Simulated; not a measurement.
**FGeH4NSi: reading failed and doubtful runs**

Aim: try 3 inputs for FGeH4NSi as typed, read how each ends, and find what has to change.

The runs use an electronic-structure code, Gaussian basis; the settings change from run to run.

## 1. The molecule

The geometry comes from an earlier relaxation with PBE0-D4 in a triple-zeta def2 set; it is a stationary point, not always the lowest conformer.

SMILES `[F][GeH]1[NH][SiH2]1`, 8 atoms, charge 0, spin multiplicity 1.

Atoms are counted from 1 here; the program's logs count them from 0.

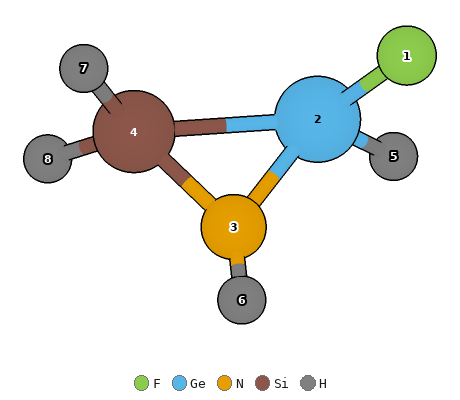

The geometry (fluorine green, germanium blue, nitrogen amber, silicon brown, hydrogen grey); atoms are numbered from 1 in the order of the file.

## 2. Try 1

Contents of in.yaml:

```yaml
crystal:
  periodic: [false, false, false]
  atoms:
    - {symbol: F, position_ang: [-0.574376, 1.613345, 0.387892]}
    - {symbol: Ge, position_ang: [-0.138280, 0.631998, -0.307525]}
    - {symbol: N, position_ang: [0.643049, -0.077644, 0.211651]}
    - {symbol: Si, position_ang: [-0.292818, -0.689672, 0.053929]}
    - {symbol: H, position_ang: [0.242629, 1.101140, -1.188713]}
    - {symbol: H, position_ang: [1.089926, -0.086443, 0.564897]}
    - {symbol: H, position_ang: [-0.881905, -1.102187, 0.735512]}
    - {symbol: H, position_ang: [-0.156251, -1.375275, -0.517182]}
basis:
  gaussian: {orbitals: ANO-RCC-VTZP, fitting: {mean_field: cc-pVTZ-jkfit}}
hamiltonian: {xc: {name: PBE}, dispersion: d3bjatm}
scf: {lower_state_search: light}
```

Run with:

```console
dft run in.yaml --threads 4 --pin off --events-out ev --progress --plain --max-ram 10444MiB
```

What it wrote:

```text
Functional definition: PBE
  name "PBE"
  cite "Perdew, Burke & Ernzerhof, Phys. Rev. Lett. 77, 3865 (1996) doi:10.1103/PhysRevLett.77.3865"
  parent pbe
  parameter kappa = 0.804
  parameter beta = 0.06672455060314922
  exchange = pbe_x(kappa = kappa, mu = beta*pi^2/3)
  correlation = pbe_c(beta = beta)
606 factors; integrals over basis functions are off by at most 4.8e-1 eV
mean field evaluation 1: about -69145.8737 eV, gradient 1.5e2 eV
mean field evaluation 2: about -68985.8433 eV, gradient 2.8e2 eV
mean field evaluation 4: about -69176.9260 eV, gradient 4.5e1 eV
mean field evaluation 8: about -69178.2033 eV, gradient 2.7e-1 eV
mean field evaluation 16: about -69178.1966 eV, gradient 4.8e-5 eV
mean field -69178.19664697 eV, -2542.2518361105 hartree, gradient 4.8e-5 eV, S^2 0.000000; 0 other end points of the search recorded, 0 dependent functions left out
reference -69178.19672694 eV, -2542.2518390492 hartree; 33, 33 occupied and 160, 160 virtual orbitals, 606 factors
Total energy: -69178.38880540 eV, -2542.2588978022 hartree
Relativity: scalar
```

It took 1.6 s on 4 threads of Intel Xeon Platinum 8488C, shared host; peak memory 0.4 GiB.

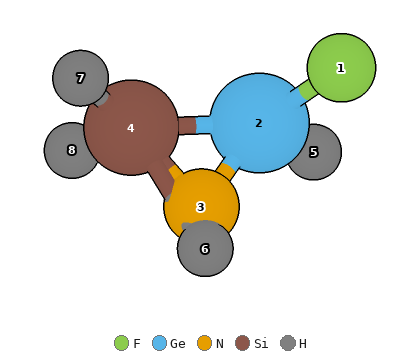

The geometry of this input.

Diagnosis: The run converged, but a converged run isn't a right one. The geometry is squeezed well below its size. The shortest distance is 0.57 Å (N3–H6), against 1.01 Å in the relaxed molecule. Its energy is no property of the relaxed molecule. Cure: use the relaxed coordinates.

## 3. Try 2

Contents of in.yaml:

```yaml
crystal:
  periodic: [false, false, false]
  atoms:
    - {symbol: F, position_ang: [-0.820537, 2.304778, 0.554132]}
    - {symbol: Ge, position_ang: [-0.230466, 1.053329, -0.512542]}
    - {symbol: N, position_ang: [0.918641, -0.110920, 0.352751]}
    - {symbol: Si, position_ang: [-0.418311, -1.149453, 0.077042]}
    - {symbol: H, position_ang: [0.346612, 1.835233, -1.698161]}
    - {symbol: H, position_ang: [1.816543, -0.123490, 0.806996]}
    - {symbol: H, position_ang: [-1.259864, -1.574553, 1.225853]}
    - {symbol: H, position_ang: [-0.260418, -2.292124, -0.861970]}
basis:
  gaussian: {orbitals: x2c-TZVPPall, final_grid: {core_spheres: 1, valence_spheres: 1, degree: 1}}
total_charge: 1
magnetization: {spin_polarized: true, initial_magnetization: 1}
hamiltonian: {xc: {name: PBE}}
```

Launched as before.

What it wrote, cut to the lines that bear on the results:

```text
Functional definition: PBE
  name "PBE"
  cite "Perdew, Burke & Ernzerhof, Phys. Rev. Lett. 77, 3865 (1996) doi:10.1103/PhysRevLett.77.3865"
  parent pbe
[...]
1229 factors; their error is unknown
[...]
a density is far from that of the atoms, so the factors are made again for it
1753 factors; integrals over basis functions are off by at most 1.6e-4 eV
[...]
mean field -69487.32653124 eV, -2553.6121498215 hartree, gradient 2.7e-6 eV, S^2 5.272233; 9 other end points of the search recorded, 0 dependent functions left out
reference -69487.32675891 eV, -2553.6121581883 hartree; 33, 32 occupied and 175, 176 virtual orbitals, 1753 factors
Total energy: -69487.32675891 eV, -2553.6121581883 hartree
Relativity: scalar
```

Run time: 81 s. Hardware: 4 threads of Intel Xeon Platinum 8488C, shared host; peak memory 0.72 GiB.

What is wrong: The run converged, but a converged run isn't a right one. The integration grid is far too coarse. It also asks for charge 1 and multiplicity 2, another species or state than the molecule above. Its energy carries the error of the grid. Fix: drop final_grid and take the default grid, and set charge and spin to those of the species named.

## 4. Try 3

Contents of in.yaml:

```yaml
crystal:
  periodic: [false, false, false]
  atoms:
    - {symbol: F, position_ang: [-0.880904, 2.258339, 0.502830]}
    - {symbol: Ge, position_ang: [-0.335120, 0.935227, -0.466031]}
    - {symbol: N, position_ang: [0.940118, -0.052503, 0.359543]}
    - {symbol: Si, position_ang: [-0.368907, -1.073394, 0.033655]}
    - {symbol: H, position_ang: [0.352422, 1.887922, -1.656097]}
    - {symbol: H, position_ang: [1.725865, -0.131595, 0.640784]}
    - {symbol: H, position_ang: [-1.354899, -1.619983, 1.298369]}
    - {symbol: H, position_ang: [-0.314045, -2.346029, -0.794138]}
basis:
  gaussian: {orbitals: cc-pVTZ-rifit}
magnetization: {spin_polarized: true, initial_magnetization: 0}
hamiltonian: {xc: {name: HSE06}, dispersion: d3bjatm}
```

Same command.

What it wrote, cut to the lines that bear on the results:

```text
Functional definition: HSE06
  name "HSE06"
  cite "Heyd, Scuseria & Ernzerhof, J. Chem. Phys. 118, 8207 (2003) doi:10.1063/1.1564060"
  cite "Krukau, Vydrov, Izmaylov & Scuseria, J. Chem. Phys. 125, 224106 (2006) doi:10.1063/1.2404663"
  cite "Heyd & Scuseria, J. Chem. Phys. 120, 7274 (2004) doi:10.1063/1.1668634"
  cite "Ernzerhof & Perdew, J. Chem. Phys. 109, 3313 (1998) doi:10.1063/1.476928"
  cite "Perdew, Burke & Ernzerhof, Phys. Rev. Lett. 77, 3865 (1996) doi:10.1103/PhysRevLett.77.3865"
  parent pbe
[...]
  # The whole range is PBE's own exchange, as in plane waves. The composition of these papers is wPBEh.
[...]
2001 factors; their error is unknown
78 factors; integrals over basis functions are off by at most 4.2e-7 eV
[...]
mean field -57231.56502554 eV, -2103.2212217405 hartree, gradient 2.1e-5 eV, S^2 0.000000; 0 other end points of the search recorded, 0 dependent functions left out
reference -57231.56504474 eV, -2103.2212224462 hartree; 33, 33 occupied and 537, 537 virtual orbitals, 2001 factors
Total energy: -57231.68662928 eV, -2103.2256905955 hartree
```

Run time: 17 s. Hardware: 4 threads of Intel Xeon Platinum 8488C, shared host; peak memory 2.5 GiB.

**Diagnosis.** It ended without an error, which proves nothing about the input. The set cc-pVTZ-rifit is made for fitting, not for orbitals. Its coordinates are also moved off the relaxed structure (shortest distance 0.84 Å, against 1.01 Å), and have to be restored too. Its energy is that of an unsuitable basis. To mend it, name an orbital basis such as cc-pVTZ, and keep the fitting set for the fitting key.

## 5. How the tries ended

| try | level | ended | cause | time |
| --- | --- | --- | --- | --- |
| 1 | PBE/ANO-RCC-VTZP | converged | the geometry is squeezed well below its size | 1.6 s |
| 2 | PBE/x2c-TZVPPall | converged | the integration grid is far too coarse | 81 s |
| 3 | HSE06/cc-pVTZ-rifit | converged | the set cc-pVTZ-rifit is made for fitting, not for orbitals | 17 s |

In words: 3 converged. The dangerous case is the input that converges on a wrong geometry, charge, spin, basis or grid: often only a look at the input shows it.
